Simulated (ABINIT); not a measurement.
# Quasiparticle gap of BeSe (F-43m) in ABINIT, part 3 of 3

Wanted: ground state, empty states, screening and self-energy for BeSe (F-43m).

ABINIT 10.8.3; PBE and many-body steps on it, plane waves. Known limits of the many-body steps: not at the basis limit; no spin-orbit coupling; coarse k mesh.

So far. Step 4 (Empty states on the mesh, 4×4×4 mesh, 48 bands): On this mesh the gap is 2.536 eV. Step 5 (Screening, 4×4×4 mesh, 44 bands, screening to 106.1 eV): Local fields lower ε∞ by 13 %. On a Γ-centred mesh this coarse the value itself is usually too large, while a short band sum pulls it down.

The database entry behind the starting cell differs from later determinations by our own check (about 1.3 % short), so it need not match the best structure at ambient conditions.

### 6. Self-energy, 4×4×4 mesh, 44 bands, screening to 106.1 eV

The self-energy is evaluated for the states that the input lists, and the levels follow from it, in one-shot runs by the linearised quasiparticle equation.

This step: G0W0 on PBE, plane waves, norm-conserving pseudopotentials.

The input, run.abi:

```
acell 3*1.0 Angstrom
rprim 
  0.000000000000 2.535000000000 2.535000000000
  2.535000000000 -0.000000000000 2.535000000000
  2.535000000000 2.535000000000 -0.000000000000
ntypat 2
znucl 4 34
natom 2
typat 1 2
xred 
  0.000000000000 0.000000000000 0.000000000000
  0.250000000000 0.250000000000 0.250000000000
pp_dirpath "pseudos"
pseudos "Be.upf, Se.upf"
ecut 49
ngkpt 4 4 4
nshiftk 1
shiftk 0 0 0
kptopt 1
chksymbreak 0
istwfk *1
occopt 1
irdwfk 1
optdriver 4
nband 44
gwcalctyp 0
ecutsigx 49
symsigma 1
nkptgw 2
kptgw 
  0.0000000000 0.0000000000 0.0000000000
  0.5000000000 0.5000000000 0.0000000000
bdgw 
  12 18
  13 16
ecuteps 3.9
irdscr 1
ppmodel 1
indata_prefix "in"
outdata_prefix "out"
tmpdata_prefix "tmp"
```

Launch:

```
OMP_NUM_THREADS=1 mpirun -n 4 abinit run.abi > log
```

Numbers of over 12 decimals in the logs are rounded to 6 here.

What it wrote:

```text
.Version 10.8.3 of ABINIT. v10.8.2 released Aug 2026.

 Symmetries : space group F-4 3 m (#216); Bravais cF (face-center cubic)
[... echo of the input left out ...]
== DATASET  1 ==================================================================
-   mpi_nproc: 4, omp_nthreads: 1 (-1 if OMP is not activated)

--- !DatasetInfo
iteration_state: {dtset: 1, }
dimensions: {natom: 2, nkpt: 8, mband: 44, nsppol: 1, nspinor: 1, nspden: 1, mpw: 3647, }
cutoff_energies: {ecut:  49.0, pawecutdg:  -1.0, }
electrons: {nelect:   2.80000000E+01, charge:   0.00000000E+00, occopt:   1.00000000E+00, tsmear:   1.00000000E-02, }

 SIGMA: Calculation of the GW corrections

 Based on a program developped by R.W. Godby, V. Olevano, G. Onida, and L. Reining.
 Incorporated in ABINIT by V. Olevano, G.-M. Rignanese, and M. Torrent.
.Using double precision arithmetic ; gwpc =  8

[... cell and pseudopotentials left out ...]
--------------------------------------------------------------------------------

 ==== K-mesh for the wavefunctions ====
 Number of points in the irreducible wedge :     8
[... list of points left out ...]
 Together with 24 symmetry operations and time-reversal symmetry
 yields    64 points in the full Brillouin Zone.

 ==== Q-mesh for screening function ====
 Number of points in the irreducible wedge :     8
[... list of points left out ...]
 Together with 24 symmetry operations and time-reversal symmetry
 yields    64 points in the full Brillouin Zone.

 vcoul_init : cutoff-mode = AUXILIARY_FUNCTION
 q-points for optical limit:   1
     1)      0.000010    0.000020    0.000030
 setmesh: FFT mesh size selected  =    45x   45x   45
          total number of points  =        91125

 Number of electrons calculated from density =   28.0000; Expected =   28.0000
 average of density, n =  0.127350
 r_s =    1.2330
 omega_plasma =   34.4234 [eV]

 === KS Band Gaps ===
  >>>> For spin  1
   Minimum direct gap =   4.6979 [eV], located at k-point      :   0.0000  0.0000  0.0000
   Fundamental gap    =   2.5357 [eV], Top of valence bands at :   0.0000  0.0000  0.0000
                                       Bottom of conduction at :   0.5000  0.5000  0.0000
 SIGMA fundamental parameters:
 PLASMON POLE MODEL  1
 number of plane-waves for SigmaX                 3647
 number of plane-waves for SigmaC and W             65
 number of plane-waves for wavefunctions          3647
 number of bands                                    44
 number of independent spin polarizations            1
 number of spinorial components                      1
 number of k-points in IBZ                           8
 number of q-points in IBZ                           8
 number of symmetry operations                      24
 number of k-points in BZ                           64
 number of q-points in BZ                           64
 number of frequencies for dSigma/dE                 9
 frequency step for dSigma/dE [eV]                0.25
 number of omega for Sigma on real axis              0
 max omega for Sigma on real axis  [eV]           0.00
 zcut for avoiding poles [eV]                     0.10

 EPSILON^-1 parameters (SCR file):
 dimension of the eps^-1 matrix on file             65
 dimension of the eps^-1 matrix used                65
 number of plane-waves for wavefunctions          3647
 number of bands                                    44
 number of q-points in IBZ                           8
 number of frequencies                               2
 number of real frequencies                          1
 number of imag frequencies                          1

 matrix elements of self-energy operator (all in [eV])

 Perturbative Calculation

--- !SelfEnergy_ee
iteration_state: {dtset: 1, }
kpoint     : [   0.000,    0.000,    0.000, ]
spin       : 1
KS_gap     :    4.698
QP_gap     :    5.793
Delta_QP_KS:    1.095
data: !SigmaeeData |
     Band     E0 <VxcDFT>   SigX SigC(E0)      Z dSigC/dE  Sig(E)    E-E0       E
       12   5.164 -14.912 -17.338   1.993   0.815  -0.228 -15.265  -0.353   4.811
       13   5.164 -14.912 -17.338   1.993   0.815  -0.228 -15.265  -0.353   4.811
       14   5.164 -14.912 -17.338   1.993   0.815  -0.228 -15.265  -0.353   4.811
       15   9.862 -12.620  -7.711  -4.006   0.822  -0.216 -11.878   0.742  10.604
       16  10.184 -11.073  -5.992  -3.966   0.818  -0.223 -10.161   0.912  11.096
       17  10.185 -11.073  -5.992  -3.966   0.818  -0.223 -10.161   0.912  11.096
       18  10.185 -11.073  -5.992  -3.966   0.818  -0.223 -10.161   0.912  11.096

--- !SelfEnergy_ee
iteration_state: {dtset: 1, }
kpoint     : [   0.500,    0.500,    0.000, ]
spin       : 1
KS_gap     :    5.348
QP_gap     :    6.466
Delta_QP_KS:    1.119
data: !SigmaeeData |
     Band     E0 <VxcDFT>   SigX SigC(E0)      Z dSigC/dE  Sig(E)    E-E0       E
       13   2.353 -13.198 -16.583   2.538   0.801  -0.249 -13.876  -0.678   1.674
       14   2.353 -13.198 -16.583   2.538   0.801  -0.249 -13.876  -0.678   1.674
       15   7.700  -9.561  -5.427  -3.604   0.830  -0.204  -9.120   0.441   8.141
       16   9.360 -10.469  -5.937  -3.735   0.824  -0.213  -9.812   0.657  10.017

== END DATASET(S) ==============================================================
================================================================================

 -outvars: echo values of variables after computation  --------
           etotal      0.0000000000E+00
            nband          44
             nkpt           8
          spgroup         216
 [... the other variables as echoed above ...]

 Calculation completed.
```

Wall time 4.9 s (4 MPI ranks of Intel Xeon Platinum 8259CL at 2.50GHz (Skylake/Cascade Lake), shared host); peak memory 0.63 GiB; 19 s of CPU time.

This step gave:

| Item | Value |
| --- | --- |
| G0W0 gap on the points computed | 3.33 eV |
| starting gap on the mesh | 2.536 eV |
| k of the valence top | 0, 0, 0 |
| k of the conduction bottom | 0.5, 0.5, 0 |
| Z at the valence top | 0.815 |
| Z at the conduction bottom | 0.83 |
| least direct G0W0 gap on the computed points | 5.793 eV |

The gap on the mesh goes from 2.54 eV to 3.33 eV, a correction of +0.79 eV.

Limits: finite bands, cutoff and mesh; no spin-orbit coupling; coarse k mesh. v1 is the top filled band, c1 the lowest empty one. Levels before and after the correction, in eV, zero at the valence-band top of each column:

|  | conduction bottom | valence top |
| --- | --- | --- |
| Kohn-Sham | 2.54 | 0.00 |
| G0W0 | 3.33 | 0.00 |

|  | level | energy (eV) |
| --- | --- | --- |
| Kohn-Sham | Γ v3-v1 | 0.000 |
| Kohn-Sham | Γ c1 | 4.698 |
| Kohn-Sham | Γ c2-c4 | 5.020 |
| Kohn-Sham | (0.5 0.5 0) v2-v1 | -2.812 |
| Kohn-Sham | (0.5 0.5 0) c1 | 2.536 |
| Kohn-Sham | (0.5 0.5 0) c2 | 4.195 |
| G0W0 | Γ v3-v1 | 0.000 |
| G0W0 | Γ c1 | 5.793 |
| G0W0 | Γ c2-c4 | 6.285 |
| G0W0 | (0.5 0.5 0) v2-v1 | -3.137 |
| G0W0 | (0.5 0.5 0) c1 | 3.330 |
| G0W0 | (0.5 0.5 0) c2 | 5.206 |

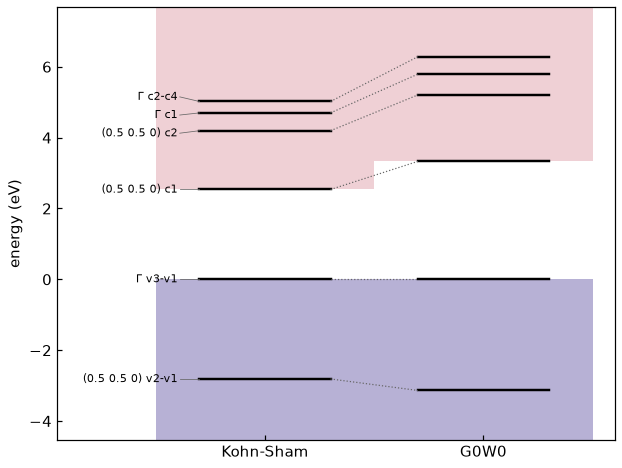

Levels before and after the correction. Shaded: valence and conduction bands.

### 7. Where the time went

Times are wall times on 4 MPI ranks of Intel Xeon Platinum 8259CL at 2.50GHz (Skylake/Cascade Lake), shared host, good to a factor of about two.

| step | time | share | memory (GiB) |
| --- | --- | --- | --- |
| ground state | 29 s | 36 % | 0.37 |
| bands along the symmetry lines | 22 s | 27 % | 0.35 |
| empty states on the mesh | 12 s | 15 % | 0.32 |
| screening | 12 s | 15 % | 0.59 |
| self-energy | 4.9 s | 6 % | 0.63 |

### 8. Outcome

- PBE gap: 2.54 eV, indirect
- G0W0 gap on the mesh: 3.33 eV
- GW settings: 4×4×4 mesh, 44 bands, screening to 106.1 eV, Godby-Needs plasmon pole
- known limits: not at the basis limit; no spin-orbit coupling; coarse k mesh

**Reading.** G0W0 moves the gap on the mesh from 2.54 eV to 3.33 eV (+0.79 eV), with Z of 0.81 and 0.83 at the edges. Local fields lower the RPA ε∞ on this mesh from 7.94 to 6.94; a Γ-centred mesh this coarse tends to raise both, most where the direct gap is narrow, while a short band sum lowers them. Only 2 of the mesh's irreducible points were corrected, so a valley elsewhere could overtake. Bands and cutoff are finite, so the gap is not at the basis limit. The miss can reach some tenths of an eV and take either sign; the mesh is an error of its own. In the G0W0 run levels were corrected at 2 k points alone, so a gap called «on the mesh» is the least over those, and an edge elsewhere would be missed. The 4×4×4 mesh is coarse for this cell, which bears on the long-range parts of exchange and screening. The many-body steps are scalar-relativistic: spin-orbit coupling is not in them.

[Paths, hosts, dates, memory and timing lines, banners, echoed tables and standing remarks are left out of the program output.]

[Logs are printed without paths, hosts, clocks, repeated set-up lines and the standing remarks that a program may print on its own settings, such as how far it seeks lower states.]

[Runs of the session that timed out or met a known fault of the program may be left out.]

[Hosts, paths, dates, database ids (printed as entryN), source tags and the programs' standing remarks are cut or masked in the printed files.]

[G0W0 gaps are taken among the corrected bands and points alone; a level outside them can change the order at an edge.]

[Where the unnamed code stands beside ABINIT at settings called matched, ABINIT's density can come from a denser mesh and the files from another edition; pairs whose starting gaps differed by over 0.03 eV were left out, so agreement reads better than it is.]
